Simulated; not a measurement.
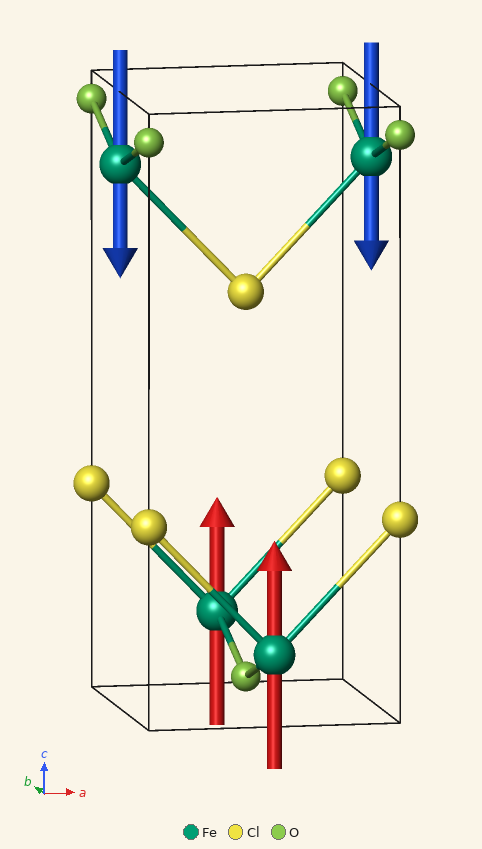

The crystal in a ball-and-stick representation, seen slightly off an axis. The frame is the simulation cell; atoms at its boundary are shown with their periodic copies. Arrows are the site magnetic moments above 0.25 μB (those induced on non-metal atoms are left out); longer means larger, and red and blue are up and down (without spin-orbit coupling the axis itself is arbitrary).

This is the state reached for FeClO. Method: DFT r2SCAN, scalar-relativistic, plane waves, PAW; a kinetic-energy cutoff of 500 eV, k-point mesh 8×8×4, Gaussian smearing of 0.05 eV, collinear spins.

Describe the spin arrangement.

Answer. Antiferromagnetic (within this cell). Site moments: 1 Fe +3.8 μB and 1 Fe −3.8 μB. The net spin moment of the whole cell is 0.0 μB.

Provenance: a structure as deposited in the Crystallography Open Database. It was relaxed at fixed volume with DFT r2SCAN, scalar-relativistic, plane waves, PAW.

Run time: a run of the r2SCAN fixed-volume relaxation behind this (6 atoms in its input) needed 2.6 min of wall time on 4 threads of Arm Neoverse V2, with a peak memory of 1 GiB. The host was shared, so the time is rough. The program was a development build.
